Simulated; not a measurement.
## RbRh₂P₂: single-point calculation

- system: RbRh₂P₂ (I4/mmm, 5 atoms in the cell)
- method: DFT, r2SCAN, plane waves, PAW, Ueff = 2 eV on Rh d, no spin polarisation

The structure derives from a Materials Project entry. Figures and captions count atoms from 1; the log counts them from 0 in places.

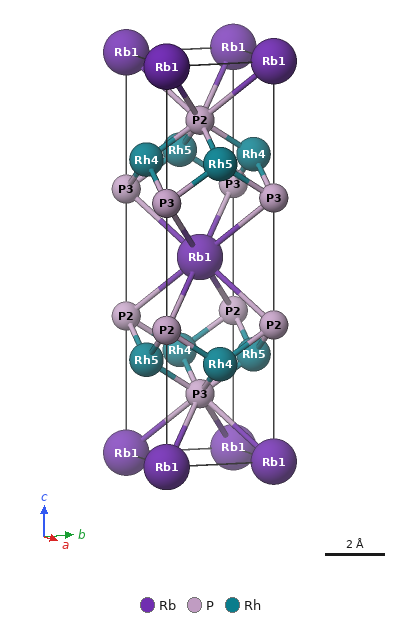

**Figure 1.** The input geometry (ball-and-stick view of the cell 2 times as large as that of the calculation, set on its symmetry axes, seen slightly off an axis; atoms are numbered from 1 in the order of the input).

The input:
```yaml
crystal:
  lattice:
    - [-1.9541442779, 1.9541442779, 6.8983015447]
    - [1.9541442779, -1.9541442779, 6.8983015447]
    - [1.9541442779, 1.9541442779, -6.8983015447]
  atoms:
    - { symbol: Rb, position: [0.0, 0.0, 0.0] }
    - { symbol: P, position: [0.3414942602, 0.3414942602, 0.0] }
    - { symbol: P, position: [0.6585057398, 0.6585057398, 0.0] }
    - { symbol: Rh, position: [0.75, 0.25, 0.5] }
    - { symbol: Rh, position: [0.25, 0.75, 0.5] }
basis:
  ecutwfc: 500
kpoints:
  mp_grid: { grid: [12, 12, 12] }
hamiltonian:
  xc: r2scan
  hubbard: { sites: [{ species: Rh, l: d, u_eff: 2.0 }], double_counting: fll }
scf:
  occupations: { method: gaussian, width: 0.1 }
output:
  forces: true
  eigenvalues: true
  stress: true
```

Launched with:
```bash
dft run input.yaml --threads 1 --pin off --max-ram 2560MiB --backend cpu --events-out ev --progress --plain --runs-dir out
```

What the program printed:
```
basis.fft_grid_basis auto: the FFT boxes are laid along the combinations [[1, 0, 1], [0, 1, 1], [0, 0, 1]] of the cell's own vectors, 3.908, 3.908 and 7.431 Å long. The dense box has 30×30×60 points. Along the cell's own vectors, as sized, it would have 60×60×60, 4.00 times as many. Of the 16 symmetry operations that the crystal satisfies within crystal.symmetry.tolerance (time reversal apart; of a slab, those that keep its plane) the dense box along the cell's own vectors carries 16, and the one as laid loses 12 of those. basis.fft_grid_basis: typed keeps the cell's own vectors: state it where this run's energies or levels are differenced outside the engine with another run's, or held beside a run that keeps those vectors.
Rb: projections on atomic orbitals take those of the free atom [Ar 3d10] 4s2 4p6 5s1, of charge +0.00 (hamiltonian.pseudopotentials.projection_atoms); the dataset's partial waves leave at most 2.5e-6 of an orbital's norm unspanned inside its sphere
P: projections on atomic orbitals take those of the free atom [Ne] 3s2 3p3, of charge +0.00 (hamiltonian.pseudopotentials.projection_atoms); the dataset's partial waves leave at most 1.0e-7 of an orbital's norm unspanned inside its sphere
Rh: projections on atomic orbitals take those of the free atom [Ar 3d10] 4s2 4p6 4d8 5s1, of charge +0.00 (hamiltonian.pseudopotentials.projection_atoms); the dataset's partial waves leave at most 8.9e-6 of an orbital's norm unspanned inside its sphere
Engine: dft, aarch64-unknown-linux-gnu
Pseudopotentials: kind: paw
Pseudopotential: Rb, paw, valence charge 9, recommended cutoff 500 eV (meta_gga), Rb.paw
Pseudopotential: P, paw, valence charge 5, recommended cutoff 500 eV (meta_gga), P.paw
Pseudopotential: Rh, paw, valence charge 17, recommended cutoff 500 eV (meta_gga), Rh.paw
Functional definition: r2SCAN
  parameter k0 = 0.174
  parameter k1 = 0.065
  parameter a1 = 4.9479
  exchange = r2scan_x(k0 = k0, k1 = k1, a1 = a1)
  correlation = r2scan_c
Crystal: 5 atoms, lattice volume = 105.370 Å³
Basis set: ecut = 500 eV, 2657 PW (Γ), FFT grids on a1+a3, a2+a3, a3, exchange–correlation on 120×120×240 points (64 copies of the dense FFT grid, shifted against one another)
Bands: 32, of which v1, the nominal top of the filled ones, is band 27 counted from 1 (26 counted from 0)
Symmetry: 16 space group operations
Space group: I4/mmm (ITA 139), of the structure as read, at distance tolerance 4.7e-5 Å
k-points: 163 of 1728
Non-local potential: Rb, projectors of the file, l = 0: 3, l = 1: 2, l = 2: 2
Non-local potential: P, projectors of the file, l = 0: 2, l = 1: 2, l = 2: 2
Non-local potential: Rh, projectors of the file, l = 0: 3, l = 1: 2, l = 2: 2, l = 3: 1
PAW form: soft (Blöchl's): semilocal exchange-correlation on the pseudo side does not see the compensation charge
PAW frozen core: Rb, regenerated for the run's functional (the file was generated under x = pbe(κ = 0.804, μ = 0.2195149727645171), c = pbe(β = 0.06672455060314922))
PAW frozen core: P, regenerated for the run's functional (the file was generated under x = pbe(κ = 0.804, μ = 0.2195149727645171), c = pbe(β = 0.06672455060314922))
PAW frozen core: Rh, regenerated for the run's functional (the file was generated under x = pbe(κ = 0.804, μ = 0.2195149727645171), c = pbe(β = 0.06672455060314922))
PAW one-centre angular grid: Rb, 302 points (default); XC on 160 Gauss nodes
PAW one-centre angular grid: P, 302 points (default); XC on 160 Gauss nodes
PAW one-centre angular grid: Rh, 590 points (default); XC on 160 Gauss nodes
Initial density: superposition of atomic densities (chi_scale 0.1, normalization cell, long waves of neutral atoms under a Hubbard term (reshape's long-wave potential 0.06 eV rms, cloud 3.62 Å wide))
Initial wavefunctions: pseudopotential atomic-orbital guess
Functional: x = r2scan, c = r2scan; τ floored in thin density (d = 2e-4 eV/Å³)
SCF iter   1: F=—  HF=-17632.994447 eV  |F-HF|=—  |Δ(HF+E_count)|=         —  Δρ=1.20e-1  dr2=3.07e1  dr2_τ=7.12e-1  ethr=3.10e-3  ⟨swp⟩=7.6  Hψ=24649  notcnv=0
preconditioner: auto → Kerker (q_TF=auto, 2.433 Å⁻¹)  [metal: Δε(μ)=0.012 eV  Ē_g=8.688 eV  σ=0.100 eV  W_gap=0.07  n_scr=24 (ndim 8)  ℏωp=21.4 eV  f_vac=0.000  D(μ)=2.75/eV (n_scr^D=20)]
SCF iter   2: F=—  HF=-17628.626318 eV  |F-HF|=—  |Δ(HF+E_count)|=    4.37e0  Δρ=2.89e-2  dr2=1.70e0  dr2_τ=5.81e-1  ethr=3.10e-3  ⟨swp⟩=4.1  Hψ=13261  notcnv=0  defer=130
SCF iter   3: F=—  HF=-17628.630575 eV  |F-HF|=—  |Δ(HF+E_count)|=   4.26e-3  Δρ=1.76e-2  dr2=9.78e-1  dr2_τ=8.22e-3  ethr=3.10e-3  ⟨swp⟩=2.7  Hψ=7224  notcnv=0  defer=114
SCF iter   4: F=—  HF=-17628.440296 eV  |F-HF|=—  |Δ(HF+E_count)|=   1.90e-1  Δρ=6.33e-3  dr2=1.92e-1  dr2_τ=4.68e-3  ethr=1.85e-3  ⟨swp⟩=3.8  Hψ=8836  notcnv=0  defer=114
SCF iter   5: F=—  HF=-17628.404991 eV  |F-HF|=—  |Δ(HF+E_count)|=   3.53e-2  Δρ=2.54e-3  dr2=1.18e-2  dr2_τ=3.68e-4  ethr=3.61e-4  ⟨swp⟩=3.3  Hψ=8184  notcnv=0  defer=133
SCF iter   6: F=—  HF=-17628.405517 eV  |F-HF|=—  |Δ(HF+E_count)|=   5.26e-4  Δρ=9.21e-4  dr2=7.07e-4  dr2_τ=1.00e-4  ethr=2.23e-5  ⟨swp⟩=2.1  Hψ=8577  notcnv=0  defer=134
SCF iter   7: F=—  HF=-17628.405817 eV  |F-HF|=—  |Δ(HF+E_count)|=   3.00e-4  Δρ=3.44e-4  dr2=1.88e-4  dr2_τ=1.06e-5  ethr=1.33e-6  ⟨swp⟩=2.2  Hψ=8602  notcnv=0  defer=133
SCF iter   8: F=—  HF=-17628.405829 eV  |F-HF|=—  |Δ(HF+E_count)|=   1.15e-5  Δρ=6.96e-5  dr2=9.85e-6  dr2_τ=3.77e-7  ethr=3.56e-7  ⟨swp⟩=2.2  Hψ=6949  notcnv=0  defer=133
SCF iter   9: F=—  HF=-17628.405830 eV  |F-HF|=—  |Δ(HF+E_count)|=   1.64e-6  Δρ=2.06e-5  dr2=6.40e-7  dr2_τ=2.13e-8  ethr=1.86e-8  ⟨swp⟩=2.0  Hψ=8140  notcnv=0  defer=133
SCF iter  10: F=-17628.405830 eV  HF=-17628.405830 eV  |F-HF|=3.15e-9  |Δ(HF+E_count)|=   2.13e-7  Δρ=5.96e-6  dr2=5.82e-8  dr2_τ=1.63e-9  ethr=1.89e-10  ⟨swp⟩=13.5  Hψ=30775  notcnv=0
SCF 1 converged in 10 iterations: F = -17628.405830 eV  dr2 = 5.82e-8
  greatest PAW one-centre occupation: 1.001 electrons in one spin orbital (limit 2), on the Rh atom at site 4 (counted from 0), in its partial waves of l = 1
```

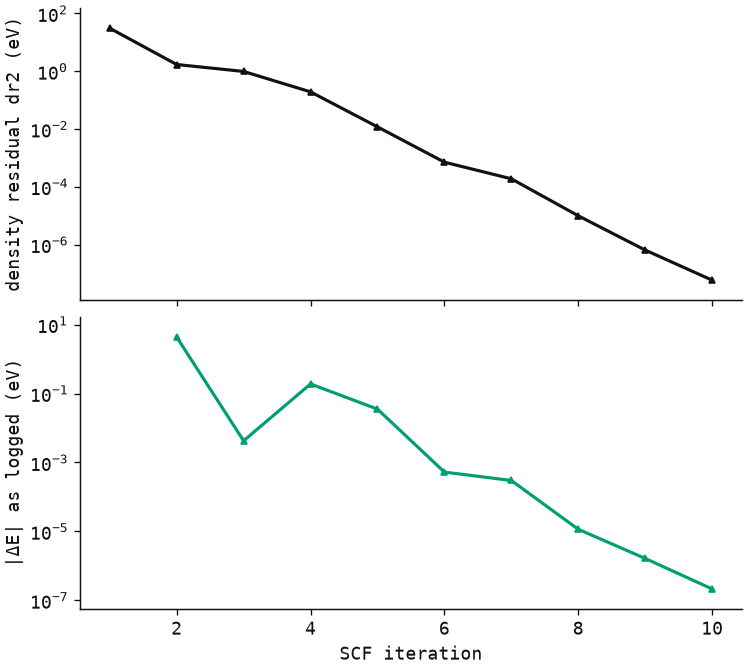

**Figure 2.** Convergence of the self-consistent field: density residual dr2 and size of the energy change against the SCF iteration. The residual falls at every step.

```
SCF converged after 10 iterations
Free energy (F): -17628.405830 eV
Harris-Foulkes:  -17628.405830 eV  (|F-HF|=3.15e-9)
Internal energy: -17628.398605 eV  (E = F + TS)
E sigma→0 (E₀):  -17628.402218 eV
Entropy (-TS):   -0.007226 eV (-1.445 meV/atom)
Fermi energy:    10.877797 eV
--- Per-component energies (eV) ---
  E_band       = -614.070997
  E_kinetic    = 1489.039473
  E_local      = -7844.940452  (includes V_loc(G=0)·N_el)
  E_nonlocal   = 949.238541
  E_hartree    = 3133.340628
  E_xc         = -677.938880
  E_vxc        = -914.615551  (∫ρ·V_xc dr)
  E_hubbard    = 2.683883  (on-site DFT+U / exact-exchange correction)
  E_vhub       = -11.399049  (the Hubbard potential's part of the band-sum identity)
  E_paw        = -10996.541995  (= ΣΔE_a)
  E_vpaw       = -605.575668  (= ΣTr[D̂ρ^β])
  E_aug_tail   = 0.001284  (compensation charges beyond the density's cutoff)
  E_vtau       = 57.489887  (kinetic-family band-sum trace: ∫τ·v_τ [+ j·A + Jᵃ·Aᵃ] dr)
  E_ewald      = -3682.212557
  E_core_change = -1.068531  (= ΣΔE_core)
  E_smearing   = -0.007226  (= −TS)
  E_closure    = -0.000000  (closes the sum)
  Σ components = -17628.405830   (vs F -17628.405830, Δ=0.00e0)
--- Forces (eV/Å), atoms counted from 1 ---
  atom   1  Rb     0.00000000     0.00000000     0.00000000
  atom   2  P      0.00000000     0.00000000    -0.15713494
  atom   3  P     -0.00000000     0.00000000     0.15713494
  atom   4  Rh     0.00000000     0.00000000     0.00000000
  atom   5  Rh     0.00000000     0.00000000     0.00000000
  max |Σ_I F_I| component: 1.73e-18 eV/Å
--- Stress (GPa, compression-positive) ---
       -0.381050       0.000000      -0.000000
        0.000000      -0.381050       0.000000
        0.000000      -0.000000      -0.731716
  P = ⅓ Tr σ = -0.4979 GPa (-4.979 kbar)
--- Band table (eV; the first three rows and the last of 163) ---
  k-point 0: bands = ["-70.3501", "-70.2888", "-37.7034", "-37.7034", "-37.4045", "-37.4045", "-37.3397", "-37.2646", "-18.0108", "-2.1541", "-1.9463", "-1.3907", "-1.3907", "-0.8303", "4.1568", "4.4978", "4.4978", "4.6292", "4.8633", "6.6672", "6.6672", "7.9473", "8.7902", "9.0332", "10.1478", "10.1478", "10.5561", "12.7692", "13.6933", "13.6933", "13.8561", "14.0820"]
  k-point 1: bands = ["-70.3479", "-70.2907", "-37.7065", "-37.6820", "-37.4282", "-37.4025", "-37.3371", "-37.2670", "-18.0057", "-2.1042", "-1.9043", "-1.4223", "-1.3828", "-0.8308", "4.2369", "4.4330", "4.6019", "4.6704", "5.0302", "6.5472", "6.6736", "7.8838", "8.6305", "9.0463", "9.4645", "9.8495", "10.9221", "12.8447", "13.0562", "13.0878", "14.5541", "14.8035"]
  k-point 2: bands = ["-70.3421", "-70.2961", "-37.7149", "-37.6228", "-37.4925", "-37.3968", "-37.3301", "-37.2736", "-17.9921", "-2.0074", "-1.7901", "-1.5074", "-1.3145", "-0.8338", "4.0957", "4.7259", "4.8146", "4.8965", "5.4253", "6.1350", "6.6933", "7.7014", "8.2477", "8.6171", "8.9841", "9.2172", "11.1397", "12.2875", "12.5887", "12.7415", "15.2608", "15.7479"]
  k-point 162: bands = ["-70.3499", "-70.2888", "-37.7034", "-37.7034", "-37.4045", "-37.4045", "-37.3397", "-37.2646", "-18.0104", "-2.5054", "-1.3885", "-1.3885", "-1.2591", "-1.1284", "4.1398", "4.4710", "4.4710", "4.4871", "4.8635", "6.6801", "6.6801", "7.9186", "8.7910", "10.0211", "10.2386", "10.2386", "10.5561", "10.8090", "13.6041", "13.6041", "14.5185", "15.4989"]
Occupation matrices written to [file]
```

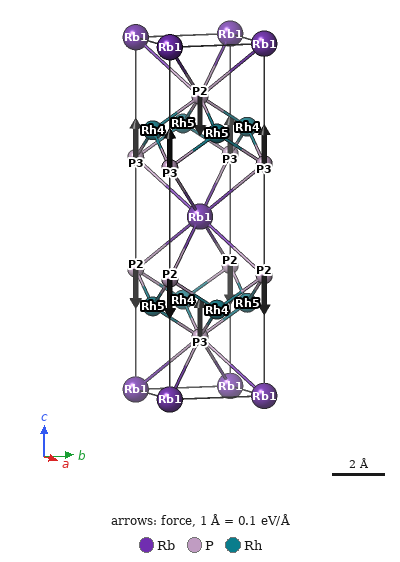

**Figure 3.** Forces on the atoms as black arrows (ball-and-stick view of the cell 2 times as large as that of the calculation, set on its symmetry axes, seen slightly off an axis; atoms are numbered from 1 in the order of the input). The largest act on P2, P3 (0.16 eV/Å). The geometry is not a stationary point of this energy.

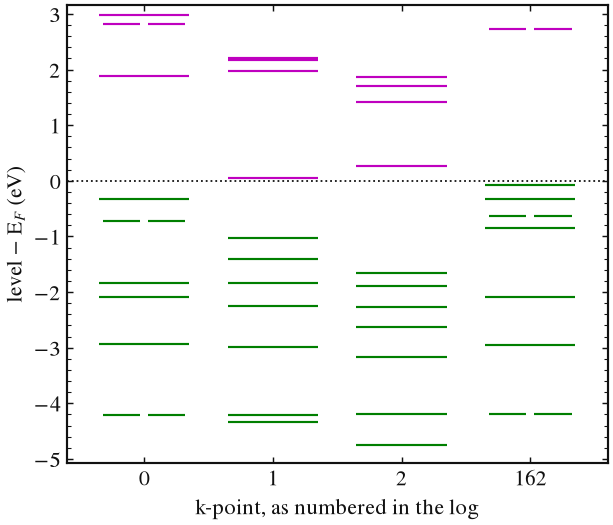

**Figure 4.** Kohn–Sham levels near the Fermi level (dotted) at the few k-points that the log prints; levels within 0.02 eV of each other stand side by side. The system is metallic on the full mesh.

Key numbers:

```json
{"quantity": "outcome", "value": "converged"}
{"quantity": "space group (tolerance 0.01 Å)", "value": "I4/mmm (139)"}
{"quantity": "electrons treated", "value": "53"}
{"quantity": "free energy", "value": "−17628.4058 eV"}
{"quantity": "Fermi energy", "value": "10.878 eV"}
{"quantity": "gap on the k-point mesh", "value": "none (metallic)"}
{"quantity": "pressure", "value": "−0.50 GPa"}
{"quantity": "largest force (length of the vector)", "value": "0.157 eV/Å"}
{"quantity": "hardware", "value": "1 thread of Arm Neoverse V1, 24 GiB of memory available, shared host"}
{"quantity": "wall time", "value": "1.8 min"}
{"quantity": "peak memory", "value": "1.4 GiB"}
```

Remarks:

Settings chosen away from the usual ones: hamiltonian.hubbard set to {"sites": [{"species": "Rh", "l": "d", "u_eff": 2.0}], "double_counting": "fll"}.
